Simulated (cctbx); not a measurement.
# How well does DFT give the structure factors of Al?

Al in the cubic space group Fm3̄m; a = 4.050 Å. The computed values come from a PBE density from GPAW (a 900 eV cutoff and 21 × 21 × 21 k-points); “free atoms” stands for superposed spherical atoms, computed with PBE as well. The measured values come from differential quantitative convergent-beam electron diffraction (P. N. H. Nakashima, arXiv:2002.01562 (2020), quoting the QCBED work of Nakashima, Smith, Etheridge and Muddle). Values are per atom (the cell's value over the absolute value of its phase sum).

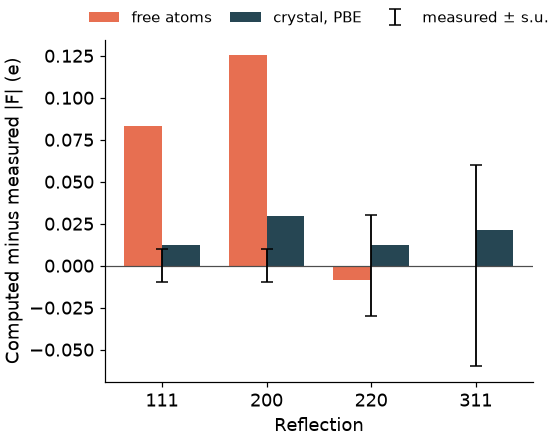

| reflection | measured (e) | free atoms (e) | crystal (e) |
| --- | --- | --- | --- |
| 111 | 8.87 ± 0.01 | 8.953 | 8.882 |
| 200 | 8.37 ± 0.01 | 8.495 | 8.400 |
| 220 | 7.31 ± 0.03 | 7.301 | 7.322 |
| 311 | 6.64 ± 0.06 | 6.640 | 6.661 |

Summed over the reflections shown, the free atoms miss the measurement by 0.70 % and the crystal's density by 0.24 %. Bonding explains most of this misfit. The largest miss of the computed density is on 200: 8.400 e against 8.37 ± 0.01 e measured.

Measured cost of this study's runs, whether or not they are used above (Al), on shared hosts:

| program | run | level | atoms | k-mesh | cutoff | hardware | wall time |
| --- | --- | --- | --- | --- | --- | --- | --- |
| GPAW | SCF and density | PBE | 1 | 21×21×21 | 900 eV | 4 MPI ranks of Arm Neoverse V1 | 7.4 s |
| cctbx | structure factors | – | – | – | – | 1 thread of Arm Neoverse V1 | 0.26 s |

Each time is that of one step. Some steps read the files of earlier runs, which need not all be listed here.
